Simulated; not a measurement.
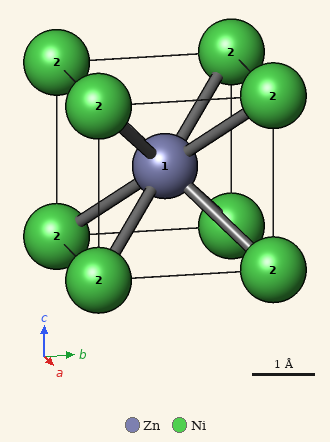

The structure (ball-and-stick view of the cell of the calculation, seen slightly off an axis; atoms are numbered from 1 in the order of the input). Near neighbours in the crystal (not all of them lie inside the picture): Zn has 8 Ni at 2.52 Å; Ni has 8 Zn at 2.52 Å.

Single-point calculation of ZnNi

ZnNi (Pm-3m, 2 atoms in the cell), computed with DFT LDA, scalar-relativistic, plane waves, PAW, spin-polarised.

The structure derives from an entry of the Crystallography Open Database. Figures and captions count atoms from 1; the log counts them from 0 in places.

**Input**
```yaml
crystal:
  lattice:
    - [2.9082996487, 0.0, 0.0]
    - [0.0, 2.9082996487, 0.0]
    - [0.0, 0.0, 2.9082996487]
  atoms:
    - { symbol: Zn, position: [0.5, 0.5, 0.5] }
    - { symbol: Ni, position: [0.0, 0.0, 0.0], spin: 0.8 }
basis:
  ecutwfc: 420
  ecutrho_ratio: 4
kpoints:
  mp_grid: { grid: [12, 12, 12] }
hamiltonian:
  xc: lda
scf:
  occupations: { method: gaussian, width: 0.05 }
output:
  forces: true
  stress: true
  eigenvalues: true
  populations: true
magnetization:
  spin_polarized: true
```

Hardware: 4 threads of Intel Xeon @ 2.50GHz (Skylake/Cascade Lake), 189 GiB of memory available, shared host.

Command:
```bash
dft run input.yaml --threads 4 --pin off --max-ram 9216MiB --backend cpu --events-out ev --progress --plain --runs-dir out
```

**The program's output**
```
Engine: dft, x86_64-unknown-linux-gnu
Pseudopotentials: kind: paw
Pseudopotential: Zn, paw, valence charge 12, recommended cutoff 420 eV (normal), Zn.paw
Pseudopotential: Ni, paw, valence charge 18, recommended cutoff 420 eV (normal), Ni.paw
Functional definition: SPW92
  exchange = slater_x
  correlation = pw_c
Crystal: 2 atoms, lattice volume = 24.599 Å³
Basis set: ecut = 420 eV, 461 PW (Γ)
Bands: 20, of which v1, the nominal top of the filled ones, is band 15 counted from 1 (14 counted from 0)
Symmetry: 48 space group operations
Space group: Pm-3m (ITA 221), of the structure as read, at distance tolerance 2.9e-5 Å
Magnetic group: BNS 221.92 (UNI 1594), of the structure as read, at distance tolerance 2.9e-5 Å
k-points: 84 of 1728
Non-local potential: Zn, projectors of the file, l = 0: 2, l = 1: 2, l = 2: 3, l = 3: 1
Non-local potential: Ni, projectors of the file, l = 0: 3, l = 1: 2, l = 2: 3, l = 3: 1
PAW form: soft (Blöchl's): semilocal exchange-correlation on the pseudo side does not see the compensation charge
PAW frozen core: Zn, regenerated for the run's functional, and the local potential with it (the file was generated under x = pbe(κ = 0.804, μ = 0.2195149727645171), c = pbe(β = 0.06672455060314922))
PAW frozen core: Ni, regenerated for the run's functional, and the local potential with it (the file was generated under x = pbe(κ = 0.804, μ = 0.2195149727645171), c = pbe(β = 0.06672455060314922))
PAW one-centre angular grid: Zn, 590 points (default); XC on 64 Gauss nodes
PAW one-centre angular grid: Ni, 590 points (default); XC on 64 Gauss nodes
Initial density: superposition of atomic densities (chi_scale 0.1, normalization cell)
Starting moments: Σ|m| = 0.8 μB on 1 of 2 sites
Initial wavefunctions: pseudopotential atomic-orbital guess
Functional: x = slater, c = lda
SCF iter   1: F=—  HF=-9018.668002 eV  |F-HF|=—  |Δ(HF+E_count)|=         —  Δρ=6.69e-2 (↑6.01e-2 ↓6.69e-2)  dr2=1.40e0  dr2_m=5.78e-1  M=0.221 μB ∫|m|=0.261 μB  β_m=0.30  ethr=3.10e-3  ⟨swp⟩=5.3  Hψ=14256  notcnv=0
Mixer restart at iter 1: flushing history
preconditioner: auto → none  [metal: Δε(μ)=0.016 eV  Ē_g=11.409 eV  σ=0.050 eV  W_gap=0.18  n_scr=6 (ndim 8)  ℏωp=35.1 eV  f_vac=0.000  D(μ)=1.26/eV (n_scr^D=6)  sad-step TF]
SCF iter   2: F=—  HF=-9019.080987 eV  |F-HF|=—  |Δ(HF+E_count)|=   4.13e-1  Δρ=6.65e-2 (↑3.75e-2 ↓6.65e-2)  dr2=6.89e-1  dr2_m=5.37e-1  M=0.098 μB ∫|m|=0.129 μB  β_m=0.61  ethr=3.10e-3  ⟨swp⟩=2.0  Hψ=6849  notcnv=0  defer=134
SCF iter   3: F=—  HF=-9020.251578 eV  |F-HF|=—  |Δ(HF+E_count)|=    1.17e0  Δρ=5.95e-2 (↑5.95e-2 ↓2.02e-2)  dr2=9.07e-1  dr2_m=9.69e-2  M=0.035 μB ∫|m|=0.052 μB  β_m=0.56  ethr=2.30e-3  ⟨swp⟩=3.3  Hψ=7066  notcnv=0  defer=135
SCF iter   4: F=—  HF=-9020.211125 eV  |F-HF|=—  |Δ(HF+E_count)|=   4.05e-2  Δρ=6.22e-2 (↑4.17e-2 ↓6.22e-2)  dr2=1.91e0  dr2_m=2.64e-2  M=0.019 μB ∫|m|=0.027 μB  β_m=0.42  ethr=2.30e-3  ⟨swp⟩=3.1  Hψ=8213  notcnv=0  defer=127
SCF iter   5: F=—  HF=-9020.065662 eV  |F-HF|=—  |Δ(HF+E_count)|=   1.45e-1  Δρ=8.52e-3 (↑6.03e-3 ↓8.52e-3)  dr2=3.70e-2  dr2_m=3.78e-4  M=0.005 μB ∫|m|=0.010 μB  β_m=0.65  ethr=2.30e-3  ⟨swp⟩=3.0  Hψ=6587  notcnv=0  defer=143
SCF iter   6: F=—  HF=-9020.066789 eV  |F-HF|=—  |Δ(HF+E_count)|=   1.13e-3  Δρ=5.19e-3 (↑1.06e-3 ↓5.19e-3)  dr2=5.86e-3  dr2_m=1.12e-3  M=0.005 μB ∫|m|=0.008 μB  β_m=0.59  ethr=1.23e-4  ⟨swp⟩=2.0  Hψ=5388  notcnv=0  defer=136
SCF iter   7: F=—  HF=-9020.067883 eV  |F-HF|=—  |Δ(HF+E_count)|=   1.09e-3  Δρ=1.98e-3 (↑8.53e-4 ↓1.98e-3)  dr2=2.29e-4  dr2_m=4.49e-4  M=0.002 μB ∫|m|=0.004 μB  β_m=0.79  ethr=1.95e-5  ⟨swp⟩=2.0  Hψ=4658  notcnv=0  defer=136
SCF iter   8: F=—  HF=-9020.068179 eV  |F-HF|=—  |Δ(HF+E_count)|=   2.96e-4  Δρ=2.82e-4 (↑1.85e-4 ↓2.82e-4)  dr2=2.96e-5  dr2_m=1.22e-6  M=-0.000 μB ∫|m|=0.000 μB  β_m=0.83  ethr=7.64e-7  ⟨swp⟩=2.2  Hψ=5576  notcnv=0  defer=136
SCF iter   9: F=—  HF=-9020.068190 eV  |F-HF|=—  |Δ(HF+E_count)|=   1.17e-5  Δρ=3.66e-5 (↑3.66e-5 ↓2.12e-5)  dr2=4.84e-7  dr2_m=2.76e-8  M=0.000 μB ∫|m|=0.000 μB  β_m=0.92  ethr=9.87e-8  ⟨swp⟩=2.4  Hψ=5047  notcnv=0  defer=136
SCF iter  10: F=—  HF=-9020.068190 eV  |F-HF|=—  |Δ(HF+E_count)|=   1.94e-8  Δρ=1.26e-5 (↑1.10e-5 ↓1.26e-5)  dr2=1.06e-7  dr2_m=4.02e-10  M=-0.000 μB ∫|m|=0.000 μB  β_m=0.96  ethr=1.61e-9  ⟨swp⟩=2.0  Hψ=4450  notcnv=0  defer=136
SCF iter  11: F=—  HF=-9020.068190 eV  |F-HF|=—  |Δ(HF+E_count)|=   6.71e-9  Δρ=4.38e-6 (↑3.70e-6 ↓4.38e-6)  dr2=1.09e-8  dr2_m=3.27e-11  M=-0.000 μB ∫|m|=0.000 μB  β_m=0.96  ethr=3.54e-10  ⟨swp⟩=1.8  Hψ=3845  notcnv=0  defer=136
SCF iter  12: F=-9020.068190 eV  HF=-9020.068190 eV  |F-HF|=4.55e-11  |Δ(HF+E_count)|=   1.27e-9  Δρ=2.90e-7 (↑2.60e-7 ↓2.90e-7)  dr2=5.76e-11  dr2_m=9.82e-14  M=0.000 μB ∫|m|=0.000 μB  ethr=3.64e-11  ⟨swp⟩=6.0  Hψ=12768  notcnv=0
SCF 1 converged in 12 iterations: F = -9020.068190 eV  dr2 = 5.76e-11
  greatest PAW one-centre occupation: 1.002 electrons in one spin orbital (limit 2), on the Ni atom at site 1 (counted from 0), in its partial waves of l = 1
```

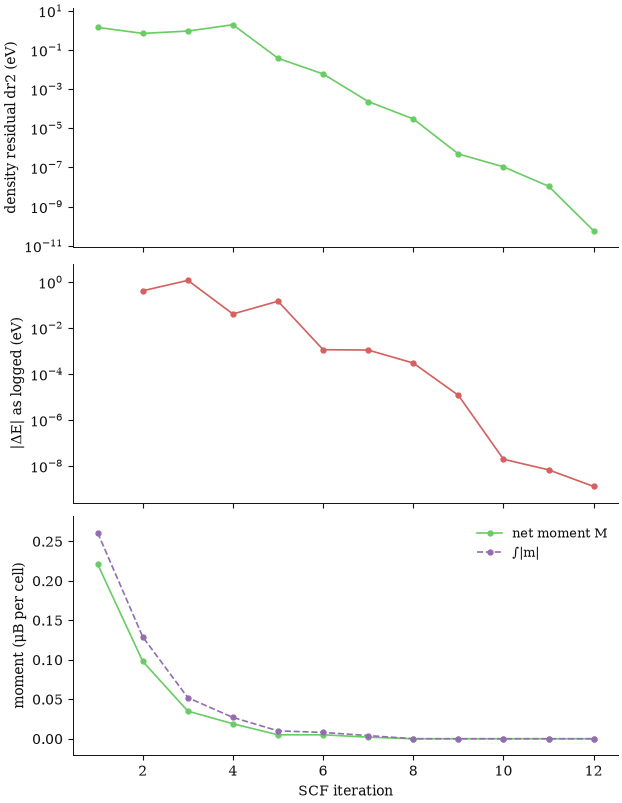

Convergence of the self-consistent field: density residual dr2, size of the energy change and magnetic moment against the SCF iteration. The residual comes down, with one marked jump up, by a factor of about 2, at step 4. The net moment goes from 0.2 to 0.0 μB per cell, and ∫|m| falls to zero.

```
WARN: the starting moments were not kept: the SCF closed with an absolute magnetisation of 1.8e-7 μB, where they sum to 0.8 μB in size (1 site). That is at most 0.1 of that sum. Measured as dr2_m measures the in/out step, that magnetisation stands 4.0e-14 eV from none, at or under the dr2_threshold of 1.0e-7 eV: it is no larger than a step whose dr2_m would equal this threshold. The system may hold no moment; this SCF shows only that its start led to no more than that. To try another start: raise the starting moments (crystal.atoms[].spin, magnetization.per_species, magnetization.initial_magnetization, or on a non-collinear deck that types none of these the spinor_matrix: blocks that start its atoms; where the total moment is fixed, keep their sum and leave initial_magnetization as it is; typed ones take the place of any that the run laid by itself, positive ones on a crystal's lanthanoids without a Hubbard term where scf.initial_density.shell_occupations: [] is typed) or, if the notice of its spin-set hold's release reads "site moments contracting" or "site moments show no strong build", lengthen the hold (scf.mixing.spin_hold: { on: { confirm: 4 } }). Each may lead to a state that holds a moment. A second SCF, from the converged charge density, with the starting moments and any scf.initial_density.shell_occupations laid on it anew, would have followed, and was not run: the deck does not ask for one (magnetization.retry_lost_moments is false, the default). To let it run, set magnetization.retry_lost_moments: true and run the deck again, where that key's refused combinations let it; where memory then withholds it, that run's warning says so.
SCF converged after 12 iterations
Magnetization: 0.0000 μB (15.0000 up, 15.0000 down)
Absolute magnetization: 0.0000 μB (∫|ρ↑−ρ↓|, with the PAW one-centre terms)
Spin contamination: 0.0000 ħ² per cell (⟨S²⟩ above its minimum at these occupations)
Per-site moments (μB) at R_I (Å): [(-2.2637169913431177e-9, 1.038947818256518), (9.002626152832895e-8, 1.038947818256518)]
Free energy (F): -9020.068190 eV
Harris-Foulkes:  -9020.068190 eV  (|F-HF|=4.55e-11)
Internal energy: -9020.066984 eV  (E = F + TS)
E sigma→0 (E₀):  -9020.067587 eV
Entropy (-TS):   -0.001206 eV (-0.603 meV/atom)
Fermi energy:    14.274426 eV
--- Per-component energies (eV) ---
  E_band       = -252.648251
  E_kinetic    = 416.903825
  E_local      = -5182.821722  (includes V_loc(G=0)·N_el)
  E_nonlocal   = 1256.557192
  E_hartree    = 2173.637044
  E_xc         = -220.648661
  E_vxc        = -163.636263  (∫ρ·V_xc dr)
  E_paw        = -3320.788956  (= ΣΔE_a)
  E_vpaw       = -926.924749  (= ΣTr[D̂ρ^β])
  E_aug_tail   = 0.000015  (compensation charges beyond the density's cutoff)
  E_ewald      = -4144.896984
  E_core_change = 1.991262  (= ΣΔE_core)
  E_smearing   = -0.001206  (= −TS)
  E_closure    = -0.000000  (closes the sum)
  Σ components = -9020.068190   (vs F -9020.068190, Δ=0.00e0)
--- Forces (eV/Å), atoms counted from 1 ---
  atom   1  Zn     0.00000000     0.00000000     0.00000000
  atom   2  Ni    -0.00000000     0.00000000     0.00000000
  max |Σ_I F_I| component: 4.02e-29 eV/Å
--- Stress (GPa, compression-positive) ---
      -15.847511       0.000000       0.000000
        0.000000     -15.847511       0.000000
       -0.000000       0.000000     -15.847511
  P = ⅓ Tr σ = -15.8475 GPa (-158.475 kbar)
--- Band table (eV; the first three rows and the last of 168) ---
  k-point 0 ↑: bands = ["-87.7774", "-48.6092", "-48.6092", "-48.6092", "4.3118", "6.7304", "6.7304", "7.4701", "7.4701", "7.4701", "12.1530", "12.1530", "13.3726", "13.3726", "13.3726", "21.2925", "21.2925", "21.2925", "26.8187", "26.8187"]
  k-point 1 ↑: bands = ["-87.7773", "-48.6106", "-48.6091", "-48.6091", "4.4414", "6.7453", "6.7596", "7.4579", "7.4579", "7.4755", "12.1465", "12.1604", "13.3125", "13.3125", "13.3675", "20.2274", "21.5056", "21.5056", "26.8727", "27.3879"]
  k-point 2 ↑: bands = ["-87.7770", "-48.6144", "-48.6088", "-48.6088", "4.8232", "6.7863", "6.8454", "7.4248", "7.4248", "7.4905", "12.1283", "12.1568", "13.1575", "13.1575", "13.3537", "18.2480", "22.1184", "22.1184", "27.0361", "27.7442"]
  k-point 83 ↓: bands = ["-87.7736", "-48.6261", "-48.6261", "-48.6261", "6.8578", "6.8578", "6.8578", "7.7943", "7.7943", "11.1544", "11.1544", "11.1544", "13.6902", "13.6902", "18.6378", "19.5952", "19.5952", "19.5952", "20.1113", "20.1113"]
--- Löwdin populations: 2 sites ---
  site symbol       q [e]    m [muB]
     0     Zn     11.1896    -0.0000
     1     Ni     18.1488     0.0000
  spilling = 0.022051 (of n_electrons = 30.000000)
```

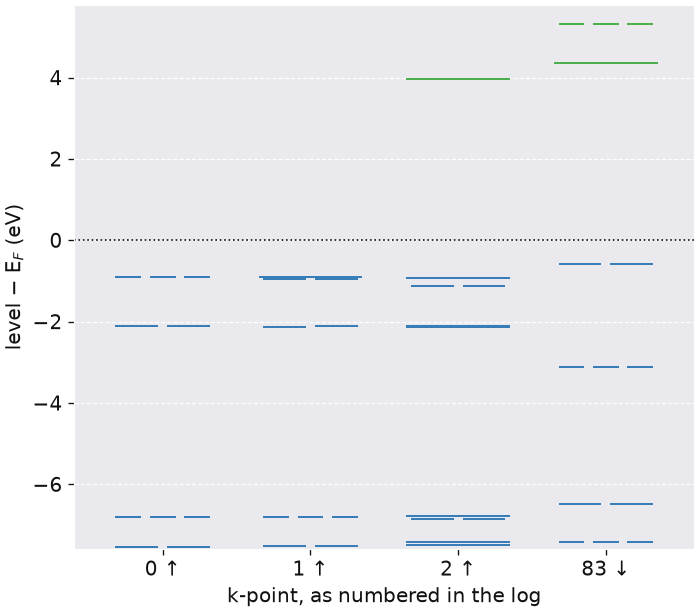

Kohn–Sham levels near the Fermi level (dotted) at the few k-points that the log prints; levels within 0.02 eV of each other stand side by side. The system is metallic on the full mesh.

**Summary**

- outcome: converged
- space group (tolerance 0.01 Å): Pm-3m (221)
- electrons treated: 30
- free energy: −9020.0682 eV
- Fermi energy: 14.274 eV
- gap on the k-point mesh: none (metallic)
- net moment of the cell: 0.00 μB
- integrated absolute moment: 0.00 μB
- pressure: −15.85 GPa
- largest force (length of the vector): under 0.001 eV/Å
- wall time: 6.9 s (CPU time 16 s)
- peak memory: 0.4 GiB

**Notes**

The program warns: some starting moments were not kept. The cell is under a tension of 15.8 GPa at this level, so it is not at its equilibrium volume.
